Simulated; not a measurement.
# Si3N4 (Fd-3m): band structure, by script

Does Si3N4 (Fd-3m) have a gap, and where are its band edges? Aim: a band structure, for Si3N4 (Fd-3m), run from a script.

A COD entry behind a cell of this session may itself be a prediction, so a difference from it is no test against experiment.

Program: an electronic-structure code, driven from Python. Level of theory: DFT PBE, plane waves, PAW. These are calculated values, not measurements.

**Experimental background.**

“Photoluminescence and electronic transitions in cubic silicon nitride”, 2016, pmc:4698759 quotes, for a powder of Si3N4: band gap 4.8 ± 0.2 eV (optical).

The results are compared with them further down.

### Step 1. The structure

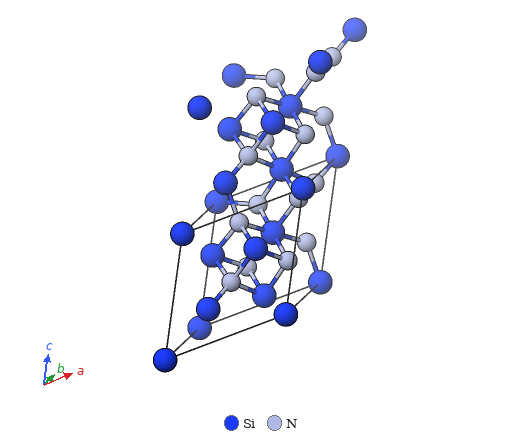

The structure that the script starts from, seen slightly off an axis (silicon blue, nitrogen light blue). 1×1×2 cells are drawn. Atoms on cell faces are repeated.

Input file si3n4.extxyz:

```xyz
14
Lattice="0.0 3.83825 3.83825 3.83825 0.0 3.83825 3.83825 3.83825 0.0" Properties=species:S:1:pos:R:3 pbc="T T T"
Si    4.79781250    4.79781250    4.79781250
Si    4.79781250    2.87868750    2.87868750
Si    2.87868750    2.87868750    4.79781250
Si    2.87868750    4.79781250    2.87868750
Si    0.00000000    0.00000000    0.00000000
Si    1.91912500    1.91912500    1.91912500
N     2.93549360    2.93549360    2.93549360
N     6.66013140    4.85461860    4.85461860
N     4.74100640    4.74100640    2.93549360
N     4.85461860    6.66013140    4.85461860
N     2.93549360    4.74100640    4.74100640
N     6.66013140    6.66013140    6.66013140
N     4.74100640    2.93549360    4.74100640
N     4.85461860    4.85461860    6.66013140
```

### Step 2. The code

The input, run_bands.py:

```python
'''Band structure of Si3N4.'''

import sys

import dft
import matplotlib.pyplot as plt
import numpy as np

OCCUPATIONS = 'fixed'
EXTRA_BANDS = 8

cell = dft.Crystal.from_extxyz('si3n4.extxyz')

# high-symmetry points in fractions of the reciprocal vectors
path = [
    ('K', (0.375, 0.375, 0.75)),
    ('G', (0.0, 0.0, 0.0)),
    ('L', (0.5, 0.5, 0.5)),
    ('W', (0.5, 0.25, 0.75)),
    ('X', (0.5, 0.0, 0.5)),
]
calc = (
    cell.calculation()
    .functional(dft.Functional.PBE)
    .kpoints(6)  # sampling of the Brillouin zone
    .occupations(OCCUPATIONS)  # whole-number filling, right only where there is a gap
    .basis(21 * dft.Ha)
    .band_structure([point for _, point in path], intervals=6)
    .scf(extra_bands=EXTRA_BANDS)
)
try:
    done = calc.run(threads=1, backend='cpu')
except dft.NonConvergedError as error:
    sys.exit(f'no convergence: {error}')
except dft.RefusalError as error:
    sys.exit(f'input refused: {error}')
data = done.report

energy = data['free_energy_ev']
print('F of the Si3N4 cell: {:.6f} eV = {:.6f} Ry = {:.6f} Ha'.format(energy, energy / 13.605693, energy / 27.211386))
print('Fermi level {:.4f} eV, {} k-points, {} symmetry operations'.format(data['fermi_energy_ev'], data['n_kpoints'], data['n_symmetry_ops']))

bands = done.band_structure()
fermi = bands.fermi_energy_ev
print(f'zero of the bands: {fermi:.3f} eV, the Fermi level found on the SCF mesh')
reciprocal = 2 * np.pi * np.linalg.inv(done.lattice.cell_ang).T
steps = np.linalg.norm(np.diff(bands.kpoints_frac @ reciprocal, axis=0), axis=1)
distance = np.concatenate([[0], np.cumsum(steps)])
fig, ax = plt.subplots(figsize=(5, 4))
for channel, colour in zip(bands.channels, ('C0', 'C3')):
    ax.plot(distance, channel.eigenvalues_ev - fermi, colour, lw=1)
ax.set_xticks(distance[::6], [label for label, _ in path])
ax.set(ylim=(-4, 4), ylabel='E - E_F (eV)', xlim=(0, distance[-1]))
ax.grid(axis='x')
fig.savefig('bands.png', dpi=100)
first = bands.channels[0].eigenvalues_ev - fermi
near = np.argsort(np.abs(first.mean(axis=0)))[:4]
for band in sorted(near):
    print(f'band {band + 1}: {first[:, band].min():.3f} to {first[:, band].max():.3f} eV')
```

### Step 3. The calls as engine input

The engine receives this input:

```yaml
crystal:
  lattice:
    - [0.0, 3.83825, 3.83825]
    - [3.83825, 0.0, 3.83825]
    - [3.83825, 3.83825, 0.0]
  atoms:
    - { symbol: Si, position: [0.625, 0.625, 0.625] }
    - { symbol: Si, position: [0.12499999999999996, 0.625, 0.625] }
    - { symbol: Si, position: [0.625, 0.625, 0.12499999999999996] }
    - { symbol: Si, position: [0.625, 0.12499999999999996, 0.625] }
    - { symbol: Si, position: [0.0, 0.0, 0.0] }
    - { symbol: Si, position: [0.25, 0.25, 0.25] }
    - { symbol: "N", position: [0.3824, 0.3824, 0.3824] }
    - { symbol: "N", position: [0.39720000000000005, 0.8676, 0.8676] }
    - { symbol: "N", position: [0.3824, 0.3824, 0.8528] }
    - { symbol: "N", position: [0.8676, 0.39720000000000005, 0.8676] }
    - { symbol: "N", position: [0.8528, 0.3824, 0.3824] }
    - { symbol: "N", position: [0.8676, 0.8676, 0.8676] }
    - { symbol: "N", position: [0.3824, 0.8528, 0.3824] }
    - { symbol: "N", position: [0.8676, 0.8676, 0.39720000000000005] }
basis:
  ecutwfc: 571.4391111657479
kpoints:
  mp_grid:
    grid: [6, 6, 6]
  band_path:
    path:
      - [0.375, 0.375, 0.75]
      - [0.0, 0.0, 0.0]
      - [0.5, 0.5, 0.5]
      - [0.5, 0.25, 0.75]
      - [0.5, 0.0, 0.5]
    npoints: 6
hamiltonian:
  xc: pbe
scf:
  n_extra_bands: 8
  occupations:
    method: fixed
```

### Step 4. Launch

Started as:

```sh
python run_bands.py
```

Log:

```text
F of the Si3N4 cell: -6899.621885 eV = -507.112860 Ry = -253.556430 Ha
Fermi level 11.6376 eV, 16 k-points, 48 symmetry operations
zero of the bands: 11.638 eV, the Fermi level found on the SCF mesh
band 29: -1.507 to -0.195 eV
band 30: -1.303 to -0.027 eV
band 31: -1.172 to -0.027 eV
band 32: -0.798 to -0.002 eV
```

Run time: 16 s. Hardware: 1 thread of Arm Neoverse V1, shared host; peak memory 0.48 GiB.

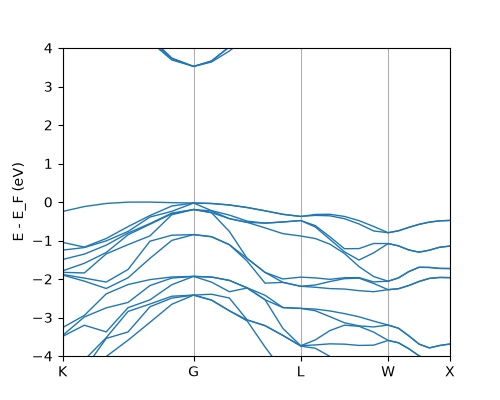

The script's own figure, bands.png.

### Step 5. The run's own record

The report of the run holds:

```
                                                                  item        value
                                                     SCF cycles in all            6
                                                       k-points solved           16
                                                           plane waves         3479
                                                                 bands           40
                                                     valence electrons           64
                                                      free energy (eV)  -6899.62188
                                                      Fermi level (eV)       11.638
lowest empty less highest filled level on the mesh, by band count (eV)        3.521
```

### Step 6. The bands that the run computed

The run's results hold a band table, bands.tsv.

From bands.tsv, the levels nearest the gap at the path's corners, in eV from the valence-band top:

```
point  band 29  band 30  band 31  band 32  band 33  band 34  band 35  band 36
    K    -1.49    -1.25    -1.05    -0.24     6.36     6.86     7.09     7.38
    Γ    -0.19    -0.02    -0.02    -0.02     3.52     3.52     3.52     5.14
    L    -0.48    -0.48    -0.37    -0.37     5.11     5.90     5.90     6.62
    W    -1.08    -1.08    -0.80    -0.80     6.81     6.81     7.37     7.37
    X    -1.14    -1.14    -0.48    -0.48     6.84     6.84     7.15     7.15
```

Highest filled and lowest empty level along the path:

```
distance (1/Å)  highest filled (eV)  lowest empty (eV)
          0.00                -0.24               6.36
          0.58                 0.00               4.18
          1.10                -0.08               3.92
          1.58                -0.37               5.11
          1.96                -0.48               6.21
          2.29                -0.66               6.84
          2.56                -0.48               6.84
```

### Step 7. Summary of results

| quantity | value |
| --- | --- |
| free energy | -6899.6219 eV (-492.8301 eV/atom) |
| gap on the path | 3.52 eV, indirect |
| valence top / conduction bottom | between K and Γ / at Γ |

The path gives a gap of 3.52 eV, indirect (valence top between K and Γ, conduction bottom at Γ); points off the path could narrow it. Measured gap of Si3N4: 4.8 eV (optical; powder; quoted in “Photoluminescence and electronic transitions in cubic silicon nitride”, 2016, pmc:4698759). This calculation gives 3.52 eV (-26.6 %). 2 values of this kind are on record (4.3 to 4.8 eV); this one was drawn at random, those with a stated uncertainty first. Semilocal functionals underestimate gaps, which is the main cause of such a shortfall; excitons and temperature, left out, lower measured gaps and so can't explain it. Reading the output:
- Under fixed occupations the level called the Fermi level is the highest filled one on the SCF mesh; off the mesh a filled band can lie a little above it.
- An absolute Fermi energy rests on an arbitrary zero of the periodic potential and has no direct meaning.
- Gaps and levels are Kohn-Sham values on a finite set of k-points.
